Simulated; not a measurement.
# CaMoO₄: anisotropic transport of electrons

Powellite (CaMoO₄) in the tetragonal space group I4₁/a; a = 5.224 Å and c = 11.428 Å. The plot compares the c axis with directions perpendicular to it, at 300 K. Bands from Quantum ESPRESSO (PBE, 10 × 10 × 10 k-points) were interpolated to a fine mesh. The Boltzmann equation is solved for rigid bands with a constant relaxation time τ.

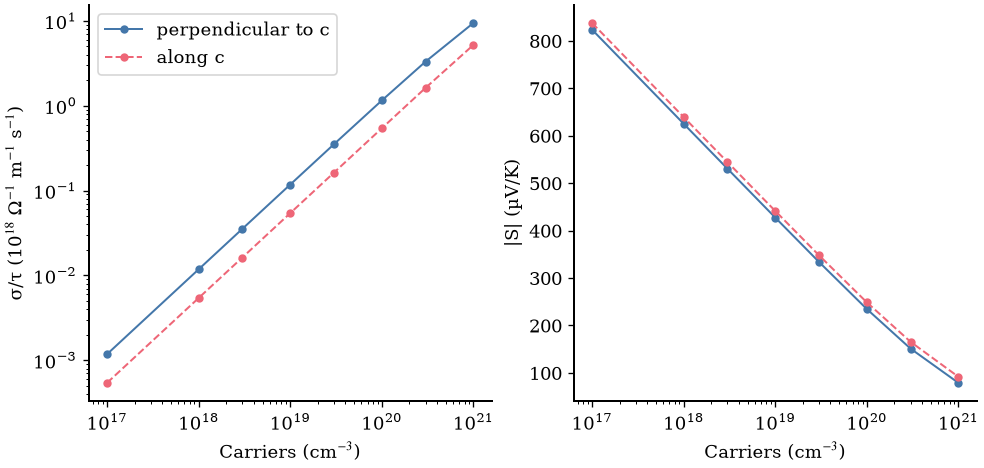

At 10²⁰ electrons per cm³ σ/τ is 2.1 times as large perpendicular to c as along it, while |S| differs by 14 µV/K (235 perpendicular to c, 249 along it). That is typical of a band with unequal masses: the masses set the conductivity in each direction, while the Seebeck coefficient depends mainly on where the Fermi level lies. The ratio is that of σ/τ; a relaxation time that depends on direction would change it. The runs have no spin–orbit coupling.

Values given without a source come from calculations.

Measured cost of this study's runs, whether or not they are used above (Quantum ESPRESSO's pw.x, PBE, CaMoO4, 12 atoms, cutoff 84 Ry), all on 8 MPI ranks of Arm Neoverse N1, shared host:

| run | k-mesh | dense mesh | wall time |
| --- | --- | --- | --- |
| SCF | 6×6×6 | – | 7.2 min |
| states at fixed density | 10×10×10 | 10×10×10 | 19 min |
| bands at fixed density | – | – | 12 min |

Each time is that of one step. Some steps read the files of earlier runs, which need not all be listed here.

[This study's Quantum ESPRESSO runs used version 7.5.]
